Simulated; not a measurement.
# From HSE06 to G0W0: CaTiO3 (Perovskite)

Wanted: the gap of CaTiO3 (Perovskite) with a many-body correction, and the time that it takes.

Program: the unnamed code. Level of theory: HSE06, then G0W0 on it, plane waves, PAW. Results are calculated unless marked as measured.

### Step 1. Set-up

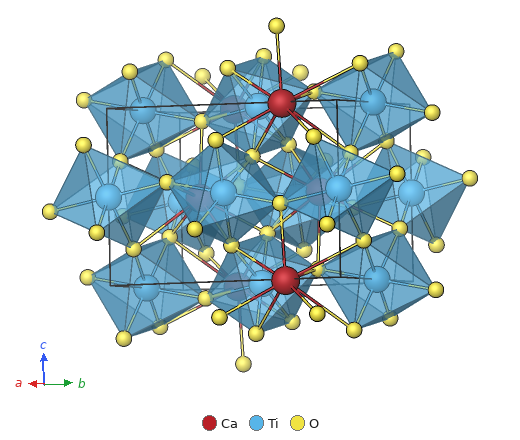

The cell as given, slightly off an axis (calcium red, titanium blue, oxygen yellow). Some periodic images of atoms are drawn too.

The cell and positions come from the Crystallography Open Database and are kept as given unless a step says otherwise. The default PAW set here is soft_2. Its files were made with PBE.

### Step 2. The starting point: HSE06

HSE06 mixes in a quarter of exact exchange at short range.

This step: DFT, HSE06, plane waves, PAW.

input.yaml reads:

```yaml
crystal:
  lattice:
    - [5.44, 0.0, 0.0]
    - [0.0, 7.639, 0.0]
    - [0.0, 0.0, 5.38]
  atoms:
    - { symbol: Ca, position: [0.0356, 0.25, 0.00648] }
    - { symbol: Ca, position: [0.9644, 0.75, 0.99352] }
    - { symbol: Ca, position: [0.4644, 0.75, 0.50648] }
    - { symbol: Ca, position: [0.5356, 0.25, 0.49352] }
    - { symbol: Ti, position: [0.5, 0.0, 0.0] }
    - { symbol: Ti, position: [0.5, 0.5, 0.0] }
    - { symbol: Ti, position: [0.0, 0.0, 0.5] }
    - { symbol: Ti, position: [0.0, 0.5, 0.5] }
    - { symbol: O, position: [0.9839, 0.25, 0.5711] }
    - { symbol: O, position: [0.0161, 0.75, 0.4289] }
    - { symbol: O, position: [0.5161, 0.75, 0.0711] }
    - { symbol: O, position: [0.4839, 0.25, 0.9289] }
    - { symbol: O, position: [0.2888, 0.0373, 0.2897] }
    - { symbol: O, position: [0.7112, 0.5373, 0.7103] }
    - { symbol: O, position: [0.2112, 0.9627, 0.7897] }
    - { symbol: O, position: [0.7888, 0.4627, 0.2103] }
    - { symbol: O, position: [0.7112, 0.9627, 0.7103] }
    - { symbol: O, position: [0.2888, 0.4627, 0.2897] }
    - { symbol: O, position: [0.7888, 0.0373, 0.2103] }
    - { symbol: O, position: [0.2112, 0.5373, 0.7897] }
kpoints:
  mp_grid: { grid: [4, 2, 4] }
  band_path:
    path:
      - [0.0, 0.0, 0.0]
      - [0.5, 0.0, 0.0]
      - [0.5, 0.5, 0.0]
      - [0.0, 0.5, 0.0]
      - [0.0, 0.0, 0.5]
      - [0.5, 0.0, 0.5]
      - [0.5, 0.5, 0.5]
      - [0.0, 0.5, 0.5]
    npoints: 1
hamiltonian:
  xc: hse06
scf:
  occupations: { method: fixed }
  n_extra_bands: 10
output:
  eigenvalues: true
```

Launch:

```
$ dft run input.yaml --threads 24 --pin off --max-ram 82944MiB --backend cuda --events-out ev --progress --plain --runs-dir out --devices 1 --max-vram 78GiB
```

Numbers of over 12 decimals in the logs are rounded to 6 here.

Output:

```text
scf.n_extra_bands = 10 over 80 filled bands (N_el = 160.0): the run solves 90 bands
GPUs: using 1 of 1 available (devices: 1).
Engine: dft, aarch64-unknown-linux-gnu
Pseudopotentials: kind: paw
Pseudopotential: Ca, paw, valence charge 10, recommended cutoff 420 eV (normal), Ca.paw
Pseudopotential: Ti, paw, valence charge 12, recommended cutoff 420 eV (normal), Ti.paw
Pseudopotential: O, paw, valence charge 6, recommended cutoff 420 eV (normal), O.paw
Functional definition: HSE06
  parameter a = 0.25
  parameter omega = 0.11/bohr
  exchange = pbe_x - a*pbe_x_sr(omega) + a*exact_x_sr(omega)
  correlation = pbe_c
davidson cushion auto → on  (no smearing: the cushion is to keep the highest requested band from converging to the state above it; pin scf.eigensolver.cushion to override)
[...]
Crystal: 20 atoms, lattice volume = 223.572 Å³
Basis set: ecut = 420 eV, 4351 PW (Γ)
Bands: 90, of which v1, the nominal top of the filled ones, is band 80 counted from 1 (79 counted from 0)
Symmetry: 8 space group operations
Space group: Pnma (ITA 62), of the structure as read, at distance tolerance 6.1e-5 Å
k-points: 18 of 32
Non-local potential: Ca, projectors of the file, l = 0: 3, l = 1: 2, l = 2: 2
Non-local potential: Ti, projectors of the file, l = 0: 3, l = 1: 2, l = 2: 3, l = 3: 1
Non-local potential: O, projectors of the file, l = 0: 2, l = 1: 2, l = 2: 1
PAW form: soft (Blöchl's): semilocal exchange-correlation on the pseudo side does not see the compensation charge
PAW frozen core: Ca, regenerated for the run's functional, and the local potential with it (the file was generated under x = pbe(κ = 0.804, μ = 0.219515), c = pbe(β = 0.066725))
PAW frozen core: Ti, regenerated for the run's functional, and the local potential with it (the file was generated under x = pbe(κ = 0.804, μ = 0.219515), c = pbe(β = 0.066725))
PAW frozen core: O, regenerated for the run's functional, and the local potential with it (the file was generated under x = pbe(κ = 0.804, μ = 0.219515), c = pbe(β = 0.066725))
PAW one-centre angular grid: Ca, 110 points (default); XC on 64 Gauss nodes
PAW one-centre angular grid: Ti, 590 points (default); XC on 64 Gauss nodes
PAW one-centre angular grid: O, 110 points (default); XC on 96 Gauss nodes
Initial density: superposition of atomic densities (neutral atoms: chi_scale 0, normalization atom), corrected by the library's trained network
Initial wavefunctions: pseudopotential atomic-orbital guess
[...]
Functional: x = pbe(κ = 0.804, μ = 0.219515), c = pbe(β = 0.066725), warm-up for x = pbe(κ = 0.804, μ = 0.219515) + 0.25 (exact − pbe) at short range (hse, ω = 0.207870 Å⁻¹), c = pbe(β = 0.066725); HSE06 as pw.x's `hse` composes it (authors' and Libxc's form: `xc: wpbeh`)
SCF iter   1: F=—  HF=-24108.488554 eV  |F-HF|=—  |Δ(HF+E_count)|=         —  Δρ=1.44e-3  dr2=2.85e-3  ethr=1.77e-3  ⟨swp⟩=7.7  Hψ=8111  notcnv=0
preconditioner: auto → none  [insulator: Δε(μ)=2.413 eV  Ē_g=11.899 eV  n_scr=58 (ndim 8)  ℏωp=27.2 eV  f_vac=0.000]
SCF iter   2: F=—  HF=-24108.500638 eV  |F-HF|=—  |Δ(HF+E_count)|=   1.21e-2  Δρ=8.86e-4  dr2=1.37e-3  ethr=1.78e-6  ⟨swp⟩=6.8  Hψ=7223  notcnv=0  defer=1
SCF iter   3: F=-24108.501029 eV  HF=-24108.500621 eV  |F-HF|=4.08e-4  |Δ(HF+E_count)|=   1.73e-5  Δρ=4.36e-4  dr2=1.80e-4  ethr=8.59e-7  ⟨swp⟩=3.1  Hψ=4226  notcnv=0
SCF 1 stopped early in 3 iterations: F = -24108.501029 eV  dr2 = 1.80e-4
  greatest PAW one-centre occupation: 0.999 electrons in one spin orbital (limit 2), on the Ti atom at site 7 (counted from 0), in its partial waves of l = 0
[...]
hybrid outer 1: dexx = +1.586e-1 eV, tail = 6.86e-4 eV
[...]
SCF 3 converged in 5 iterations: F = -24108.187077 eV  dr2 = 4.37e-8
hybrid outer 2: dexx = +1.487e-5 eV, tail = 2.12e-7 eV, Δε = 6.61e-3 eV (about 1.55e-4 eV left of the loop's levels)
[...]
Stability not checked: this state was not tested for a lower state beside it, because the functional holds exact exchange (a hybrid, or Hartree-Fock), whose exchange loop this test does not read (fock_operator; see scf.lower_state_search)
Free energy (F): -24108.187077 eV
Frozen-core exchange: fock
Harris-Foulkes:  -24108.187077 eV  (|F-HF|=3.65e-9)
Internal energy: -24108.187077 eV  (E = F + TS)
E sigma→0 (E₀):  -24108.187077 eV
Fermi energy:    8.030600 eV
--- Per-component energies (eV) ---
  E_band       = -1426.823450
  E_kinetic    = 4332.567797
  E_local      = -9422.728601  (includes V_loc(G=0)·N_el)
  E_nonlocal   = 809.572092
  E_hartree    = 3431.002507
  E_xc         = -1477.763910
  E_vxc        = -1850.426554  (∫ρ·V_xc dr)
  E_exx        = -508.109627  (= α·E_x^exact, valence–valence)
  E_paw        = -9363.345348  (= ΣΔE_a)
  E_vpaw       = -1141.618191  (= ΣTr[D̂ρ^β])
  E_aug_tail   = 0.029895  (compensation charges beyond the density's cutoff)
  E_ewald      = -11907.795309
  E_core_change = -1.616572  (= ΣΔE_core)
  E_smearing   = -0.000000  (= −TS)
  E_closure    = -0.000000  (closes the sum)
  Σ components = -24108.187077   (vs F -24108.187077, Δ=-3.64e-12)
--- Band table (eV; the first three rows and the last of 18) ---
  k-point 0: bands = ["-52.3098", "-52.3079", "-52.3061", "-52.3042", "-32.3612", "-32.3535", "-32.3421", "-32.3339", "-27.0040", "-27.0031", "-26.9886", "-26.9830", "-26.9824", "-26.9767", "-26.9238", "-26.9099", "-26.9060", "-26.9050", "-26.9050", "-26.8948", "-12.5582", "-12.3149", "-12.2716", "-12.2085", "-12.2061", "-12.1185", "-11.9835", "-11.9731", "-11.9411", "-11.9374", "-11.9255", "-11.8816", "-10.7818", "- [...]
  k-point 1: bands = ["-52.3093", "-52.3074", "-52.3066", "-52.3047", "-32.3586", "-32.3506", "-32.3450", "-32.3365", "-27.0027", "-27.0019", "-26.9765", "-26.9721", "-26.9712", "-26.9687", "-26.9266", "-26.9209", "-26.9171", "-26.9166", "-26.9067", "-26.9022", "-12.4808", "-12.3745", "-12.2566", "-12.1771", "-12.1734", "-12.1566", "-12.1369", "-12.0404", "-11.9562", "-11.9494", "-11.9429", "-11.8903", "-10.4523", "- [...]
  k-point 2: bands = ["-52.3080", "-52.3080", "-52.3060", "-52.3060", "-32.3523", "-32.3523", "-32.3431", "-32.3431", "-27.0017", "-27.0017", "-26.9482", "-26.9482", "-26.9455", "-26.9455", "-26.9449", "-26.9449", "-26.9438", "-26.9438", "-26.9080", "-26.9080", "-12.3633", "-12.3633", "-12.3135", "-12.3135", "-12.1678", "-12.1678", "-12.0844", "-12.0844", "-12.0122", "-12.0122", "-11.9143", "-11.9143", "-9.9064", "-9 [...]
  k-point 17: bands = ["-52.3070", "-52.3070", "-52.3070", "-52.3070", "-32.3478", "-32.3478", "-32.3478", "-32.3478", "-26.9909", "-26.9909", "-26.9909", "-26.9909", "-26.9552", "-26.9552", "-26.9552", "-26.9552", "-26.8997", "-26.8997", "-26.8997", "-26.8997", "-12.4460", "-12.4460", "-12.4460", "-12.4460", "-12.0986", "-12.0986", "-12.0986", "-12.0986", "-11.9118", "-11.9118", "-11.9118", "-11.9118", "-9.7443", "- [...]
```

The job ended after 15 s (1 × NVIDIA GB200 (shared by 2 runs) with 24 threads of Arm Neoverse V2, shared host; peak memory 2.2 GiB; 2.7 min of CPU time).

Numbers from this step:

```yaml
gap: 3.914 eV
valence_top_at: Γ
conduction_bottom_at: Γ
least_direct_gap: 3.914 eV
exact_exchange_fraction: 0.25
```

Over mesh and listed points the gap is 3.914 eV, direct, at k = Γ.

(Continued in part 2 of 2.)

[Paths, hosts, dates, memory and timing lines, banners, echoed tables and standing remarks are left out of the program output.]

[Logs are printed without paths, hosts, clocks, repeated set-up lines and the standing remarks that a program may print on its own settings, such as how far it seeks lower states.]

[Runs of the session that timed out or met a known fault of the program may be left out.]

[Cells called generated may have been cut or substituted from an entry of the Crystallography Open Database or the Materials Project.]

[Hosts, paths, dates, database ids (printed as entryN), source tags and the programs' standing remarks are cut or masked in the printed files.]

[Where an RPA ε∞ is given, it is that of the G0W0 mesh and is not shown converged in it. Names of k-points follow the symmetry that the program found, which can be lower than the space group named. Band edges on a path are those of the sampled points; other points can move an edge, and change direct to indirect where valleys lie close.]

[Hybrid gaps are those of their k-mesh and are not shown converged in it.]
